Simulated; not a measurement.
# The valence band of H6C2SO2 as photoemission sees it, part 2 of 3

Wanted: projected DOS of H6C2SO2, weighted into photoemission and X-ray emission spectra, at several levels of theory.

DFT, PBE, plane-wave PAW, default files, scalar-relativistic (the session's first sound run).

So far: Set-up; Self-consistent run, DOS and bands.

### Step 2. Self-consistent run, DOS and bands (continued)

The intensity has structure finer than the step of the table below, so its rows give means over 2 eV, whole bins alone (the curve runs from -22.8 to 1.43 eV). Peaks (eV: height): S K-beta -18.4: 26.1, -11.5: 29.4, -5.3: 99.7; S K-beta, E along x -18.4: 74.1, -5.0: 53.8, -0.5: 17.0; S K-beta, E along y -12.9: 68.6, -5.2: 102; S K-beta, E along z -11.4: 68.9, -5.5: 162; S L2,3 -21.3: 99.9, -12.9: 43.0, -7.7: 93.8.

Shapes are the site's partial DOS without matrix elements, which overweights lines from ligand s bands. The intensity by emission energy less the core level's binding energy, zero at the valence-band maximum; means over each step; 7 of 13 lines; values in % of the unpolarised maximum:

```
emission energy less the core level's binding energy (eV)  S K-beta  S K-beta, E along x  S K-beta, E along y  S K-beta, E along z  S L2,3    O K  O K, E along x
                                                      -20      11.0                 26.0                 6.06                0.788    41.5  0.991            2.11
                                                      -18      20.3                 56.5                 3.20                 1.24    8.18  0.803            1.55
                                                      -16      7.20                 13.5                 5.77                 2.35    4.55  0.251           0.430
                                                      -14      14.2                 4.36                 31.6                 6.74    15.8  0.263           0.291
                                                      -12      27.4                 2.34                 37.2                 42.5    19.2  0.474           0.364
                                                      -10      11.4                 1.87                 7.89                 24.5    5.74  0.566           0.788
                                                       -8      9.05                 2.90                 11.3                 12.9    49.3   3.15            5.68
                                                       -6      55.4                 21.4                 51.4                 93.3    7.44   12.0            18.3
                                                       -4      37.1                 27.0                 40.5                 43.7    2.32   17.8            30.6
                                                       -2      8.22                 5.89                 6.35                 12.4    3.66   29.9            9.82
                                                        0      4.79                 8.10                 2.03                 4.23   0.869   42.3            29.4
```

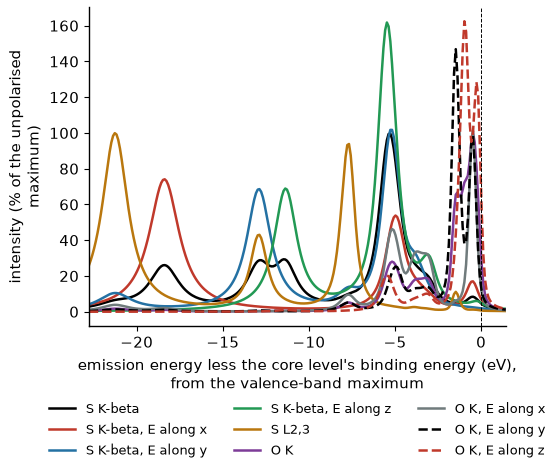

Intensity against emission energy less the core level's binding energy.

The spectra weight each projected shell by its atomic cross section (Dirac–Hartree–Slater) and angular factor, for unpolarised light with the analyser at 90° from the beam. Broadening, on top of any smearing of the DOS itself: a Gaussian of 0.35 eV and a Lorentzian of 0.1 eV plus 0.08 times the binding energy (full widths), Fermi edge at 300 K. Curves are cut 10 eV under the photon energy, above any shell that the free atom's threshold puts out of reach, or at the lower edge of the window: 22.8 eV at 60 eV, 22.8 eV at 150 eV, 22.8 eV at 1486.7 eV and 22.8 eV at 9251.7 eV. Dipole terms alone, which is rough above 3 keV; no background, satellites or final-state effects.

Share of each shell in the spectrum's area (%), by photon energy:

```
shell  60 eV  150 eV  1486.7 eV  9251.7 eV
 C 2s    6.2     9.1       11.3        8.8
 C 2p   15.8     7.3        0.8        0.1
 H 1s    3.1     1.3        0.2        0.1
 O 2s   10.5    25.5       53.4       52.7
 O 2p   59.8    44.4        7.7        1.2
 S 3s    1.5     3.5       17.0       34.0
 S 3p    3.1     8.9        9.7        3.1
```

At this level the gap is 6.38 eV on the path.

### Step 3. With PBEsol

This step: DFT, PBEsol, plane-wave PAW, default files, scalar-relativistic.

The run is repeated with PBEsol on the same cell, to see how much the levels hang on the functional.

input.yaml

```yaml
crystal:
  lattice:
    - [3.564495, -3.96597, 0.0]
    - [3.564495, 3.96597, 0.0]
    - [0.0, 0.0, 7.17658]
  atoms:
    - { symbol: S, position: [0.1443, 0.8557, 0.75] }
    - { symbol: S, position: [0.8557, 0.1443, 0.25] }
    - { symbol: O, position: [0.77852, 0.8771, 0.25] }
    - { symbol: O, position: [0.22148, 0.1229, 0.75] }
    - { symbol: O, position: [0.8771, 0.77852, 0.75] }
    - { symbol: O, position: [0.1229, 0.22148, 0.25] }
    - { symbol: C, position: [0.71864, 0.28136, 0.05721] }
    - { symbol: C, position: [0.28136, 0.71864, 0.55721] }
    - { symbol: C, position: [0.28136, 0.71864, 0.94279] }
    - { symbol: C, position: [0.71864, 0.28136, 0.44279] }
    - { symbol: H, position: [0.48639, 0.76513, 0.93668] }
    - { symbol: H, position: [0.51361, 0.23487, 0.43668] }
    - { symbol: H, position: [0.76513, 0.48639, 0.06332] }
    - { symbol: H, position: [0.23487, 0.51361, 0.56332] }
    - { symbol: H, position: [0.51361, 0.23487, 0.06332] }
    - { symbol: H, position: [0.48639, 0.76513, 0.56332] }
    - { symbol: H, position: [0.23487, 0.51361, 0.93668] }
    - { symbol: H, position: [0.76513, 0.48639, 0.43668] }
    - { symbol: H, position: [0.79577, 0.20423, 0.93325] }
    - { symbol: H, position: [0.20423, 0.79577, 0.43325] }
    - { symbol: H, position: [0.20423, 0.79577, 0.06675] }
    - { symbol: H, position: [0.79577, 0.20423, 0.56675] }
kpoints:
  mp_grid: { grid: [4, 4, 4] }
  band_path:
    path:
      - [[0.0, 0.0, 0.0], [-0.5, 0.5, 0.0], [-0.451947, 0.548053, 0.0]]
      - [[0.451947, 0.451947, 0.0], [0.0, 0.0, 0.0], [0.0, 0.0, 0.5], [0.451947, 0.451947, 0.5]]
      - [[-0.451947, 0.548053, 0.5], [-0.5, 0.5, 0.5], [-0.5, 0.5, 0.0]]
      - [[0.0, 0.0, 0.0], [0.0, 0.5, 0.0], [0.0, 0.5, 0.5]]
    npoints: 6
scf:
  occupations: { method: fermi_dirac, width: 0.02 }
  n_extra_bands: 40
hamiltonian:
  xc: pbesol
  pseudopotentials: { kind: paw }
output:
  forces: true
  stress: true
  dos:
    projected:
      site_lists:
        S1: [0, 1]
        O3: [2, 3, 4, 5]
        C7: [6, 7, 8, 9]
        H11: [10, 11, 12, 13, 14, 15, 16, 17]
        H19: [18, 19, 20, 21]
    de: 0.05
    e_range: [-30, 12]
    nscf_kmesh: { grid: [8, 8, 6] }
  fatbands: true
```

Run with:

```sh
$ dft run input.yaml --threads 2 --pin off --max-ram 4096MiB --backend cpu --events-out ev --progress --plain --runs-dir out
```

Numbers of over 12 decimals in the logs are rounded to 6 here.

Log:

```text
[...]
Crystal: 22 atoms, lattice volume = 202.906 Å³
Basis set: ecut = 420 eV, 3941 PW (Γ), exchange–correlation on 72×72×96 points (8 copies of the dense FFT grid, shifted against one another)
Bands: 72, of which v1, the nominal top of the filled ones, is band 32 counted from 1 (31 counted from 0)
Symmetry: 8 space group operations
[...]
k-points: 21 of 64
[...]
SCF iter   1: F=—  HF=-5187.696195 eV  |F-HF|=—  |Δ(HF+E_count)|=         —  Δρ=5.92e-3  dr2=5.90e-2  ethr=1.77e-3  ⟨swp⟩=6.0  Hψ=7766  notcnv=0  defer=259
[...]
SCF iter   8: F=-5187.684769 eV  HF=-5187.684769 eV  |F-HF|=8.06e-9  |Δ(HF+E_count)|=   1.40e-7  Δρ=1.62e-6  dr2=4.11e-9  ethr=1.56e-10  ⟨swp⟩=15.9  Hψ=10095  notcnv=0
SCF 1 converged in 8 iterations: F = -5187.684769 eV  dr2 = 4.11e-9
[...]
NSCF: frozen V_eff on 58 k-points
[...]
SCF converged after 8 iterations
Free energy (F): -5187.684769 eV
[...]
Internal energy: -5187.684769 eV  (E = F + TS)
E sigma→0 (E₀):  -5187.684769 eV
Fermi energy:    3.046056 eV
[...]
--- Forces (eV/Å), atoms counted from 1 ---
  atom   1  S      0.00000000    -1.29373602     0.00000000
  atom   2  S      0.00000000     1.29373602     0.00000000
  atom   3  O     -1.03250235    -0.67700950     0.00000000
  atom   4  O      1.03250235     0.67700950     0.00000000
  atom   5  O     -1.03250235     0.67700950     0.00000000
  atom   6  O      1.03250235    -0.67700950     0.00000000
  atom   7  C      0.00000000     0.37496621     0.52320032
  atom   8  C      0.00000000    -0.37496621     0.52320032
  atom   9  C      0.00000000    -0.37496621    -0.52320032
  atom  10  C      0.00000000     0.37496621    -0.52320032
  atom  11  H      0.14045423    -0.02692753    -0.02254731
  atom  12  H     -0.14045423     0.02692753    -0.02254731
  atom  13  H      0.14045423     0.02692753     0.02254731
  atom  14  H     -0.14045423    -0.02692753     0.02254731
  atom  15  H     -0.14045423     0.02692753     0.02254731
  atom  16  H      0.14045423    -0.02692753     0.02254731
  atom  17  H     -0.14045423    -0.02692753    -0.02254731
  atom  18  H      0.14045423     0.02692753    -0.02254731
  atom  19  H      0.00000000    -0.41544923    -0.54388221
  atom  20  H      0.00000000     0.41544923    -0.54388221
  atom  21  H      0.00000000     0.41544923     0.54388221
  atom  22  H      0.00000000    -0.41544923     0.54388221
  max |Σ_I F_I| component: 2.78e-16 eV/Å
--- Stress (GPa, compression-positive) ---
        5.169238       0.000000       0.000000
        0.000000       2.914703       0.000000
        0.000000       0.000000       1.986183
  P = ⅓ Tr σ = 3.3567 GPa (33.567 kbar)
--- Band table (eV; the first three rows and the last of 21) ---
  k-point 0: bands = [... 28 lower, -0.9502, -0.8471, -0.4570, -0.0878, 6.1747, 6.7106, 6.7128, 6.9368, ... 36 higher]
  k-point 1: bands = [... 28 lower, -0.9231, -0.7466, -0.5000, -0.2584, 6.3786, 6.8827, 6.8921, 7.4035, ... 36 higher]
  k-point 2: bands = [... 28 lower, -0.6184, -0.6184, -0.6117, -0.6117, 6.7924, 6.7924, 7.3639, 7.3639, ... 36 higher]
  k-point 20: bands = [... 28 lower, -0.5021, -0.5021, -0.2959, -0.2959, 7.5887, 7.5887, 7.8905, 7.8905, ... 36 higher]
```

It took 55 s on 2 threads of Arm Neoverse V2, shared host; peak memory 0.81 GiB.

This step gave:

* free energy: -5187.6848 eV
* Fermi energy: 3.046 eV
* pressure: 3.357 GPa
* gap on the k-mesh: 6.262 eV
* share of occupied states in no projected shell: 0.0182 of the occupied states in the window
* gap on the path: 6.263 eV
* least direct gap on the path: 6.263 eV

Electronic bands along the path, in eV, zero at the valence-band maximum; v1 is the highest filled band, c1 the lowest empty one:

```
     point     v4     v3     v2     v1
         Γ  -0.86  -0.76  -0.37   0.00
         Y  -0.58  -0.38  -0.22  -0.17
        C0  -0.58  -0.38  -0.23  -0.16
jump to Σ0  -0.58  -0.38  -0.23  -0.16
         Γ  -0.86  -0.76  -0.37   0.00
         Z  -0.53  -0.53  -0.52  -0.52
        A0  -0.43  -0.43  -0.21  -0.21
jump to E0  -0.43  -0.43  -0.21  -0.21
         T  -0.41  -0.41  -0.21  -0.21
         Y  -0.58  -0.38  -0.22  -0.17
 jump to Γ  -0.86  -0.76  -0.37   0.00
         S  -0.55  -0.53  -0.29  -0.18
         R  -0.56  -0.56  -0.23  -0.23
```

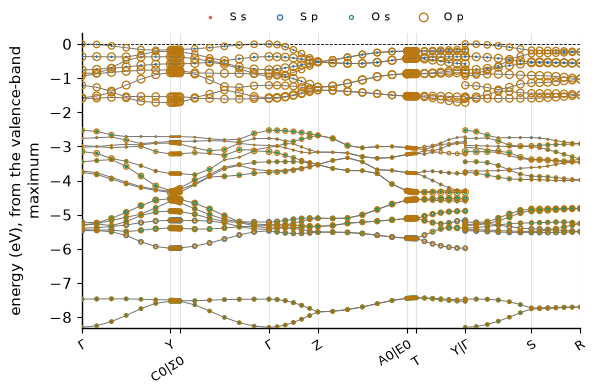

Electronic bands along the path; dots are coloured as in the legend, and their area grows with the weight.

This run's widths, added to any smearing of the DOS itself: Gaussian 0.15 eV, Lorentzian 0.1 eV plus 0.05 an eV of depth. Table of intensity by binding energy, zero at the valence-band maximum; values in % of the maximum within 13 eV:

```
binding energy (eV)  40.8 eV  150 eV  1486.7 eV  5414.7 eV
                  0     21.1    19.7       9.85       3.78
                  2     7.54    7.08       4.77       2.78
                  4     31.2    25.4       24.5       16.9
                  6     8.51    11.1       18.3       13.3
                  8     8.07    14.2       48.9       57.2
                 10     1.12    2.37       6.45       5.86
                 12     3.05    7.81       22.9       20.7
                 14     1.05    3.06       10.4       10.4
                 16    0.522    1.98       7.44       7.30
                 18     3.94    19.9       76.3       71.6
                 20     1.57    6.34       28.0       31.5
                 22     2.23    8.27       39.5       47.7
```

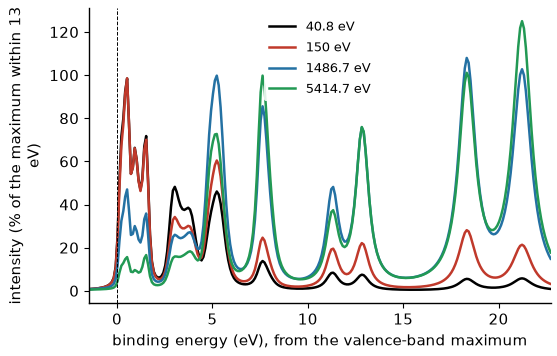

Intensity, plotted against binding energy.

Maxima picked by a test of local sharpness, so broad peaks and shoulders can be missing; peaks within 0.45 eV of a curve's cut are left out. Valence peaks, by row, the first 40 of 43 rows:

```
photon energy (eV)  binding energy (eV)  height (% of the maximum within 13 eV)  main shell  its share (%)
              40.8                21.21                                   5.769        O 2s          40.15
              40.8                18.36                                   5.549        O 2s          67.38
              40.8                12.86                                    7.52        C 2s          49.65
              40.8                11.31                                    8.48        C 2s          64.37
              40.8                7.656                                   13.84        O 2p           38.7
              40.8                5.256                                   46.14        O 2p          57.33
              40.8                3.756                                   38.53        C 2p          50.18
              40.8                3.006                                   48.47        C 2p          55.72
              40.8                1.506                                   73.94        O 2p          89.34
              40.8               0.9559                                   66.79        O 2p          94.83
              40.8               0.5059                                     100        O 2p          93.08
               150                21.21                                   21.36        O 2s          65.84
               150                18.36                                    28.2        O 2s           80.5
               150                12.86                                   22.25        C 2s             42
               150                11.31                                   19.72        C 2s          69.29
               150                7.656                                   24.67        O 2s          37.27
               150                5.256                                   60.51        O 2p          44.51
               150                3.756                                   30.19        O 2p          50.03
               150                3.006                                   34.34        O 2p          45.71
               150                1.506                                   72.19        O 2p          93.16
               150               0.9559                                    66.6        O 2p          96.81
               150               0.5059                                     100        O 2p          94.76
              1487                21.21                                   102.8        O 2s          58.02
              1487                18.36                                   108.3        O 2s          88.87
              1487                12.86                                   76.19        O 2s          34.46
              1487                11.31                                   48.55        C 2s          70.38
              1487                7.656                                   85.69        O 2s          45.49
              1487                5.206                                     100        O 2s          50.91
              1487                3.806                                   27.25        O 2s          45.56
              1487                3.006                                   25.99        O 2s          38.88
              1487                1.506                                   36.85        O 2p          77.85
              1487               0.9559                                   30.22        O 2p          91.01
              1487               0.5059                                   47.64        O 2p          84.84
              5415                21.21                                     125        S 3s          52.38
              5415                18.36                                   101.4        O 2s          92.07
              5415                12.86                                   76.43        S 3s          35.18
              5415                11.31                                   37.64        C 2s          73.37
              5415                7.656                                     100        S 3s          52.01
              5415                5.206                                   73.25        O 2s          67.42
              5415                3.806                                   18.33        O 2s          65.73
```

Spectra as before, but with a recipe of its own (widths, and in some runs the light), which changes peak heights and what is resolved: Gaussian 0.15 eV, Lorentzian 0.1 eV plus 0.05 times the binding energy, linear light, analyser at 54.7°, Fermi edge at 77 K; some photon energies differ too.

Side by side:

```
                         quantity  this run  base run  difference
             gap on the path (eV)    6.2625    6.3785      -0.116
least direct gap on the path (eV)    6.2625    6.3785      -0.116
           gap on the k-mesh (eV)    6.2625    6.3785      -0.116
```

One result that differs is the gap on the k-mesh, 6.26 eV against 6.38 eV.

At this level the gap is 6.26 eV on the path.

(Part 2 of 3 ends here.)

[Logs are printed without paths, hosts, clocks, repeated set-up lines and the standing remarks that a program may print on its own settings, such as how far it seeks lower states.]

[Hosts, paths, dates, database ids (printed as entryN), source tags and the programs' standing remarks are cut or masked in the printed files.]

[Maps of the electrostatic potential energy from the program leave out the sawtooth potential of an applied field or a dipole correction, so their vacuum need not be flat; work functions include it.]

[Peak lists hold at most the 14 tallest peaks of each spectrum; further lines can be left out.]
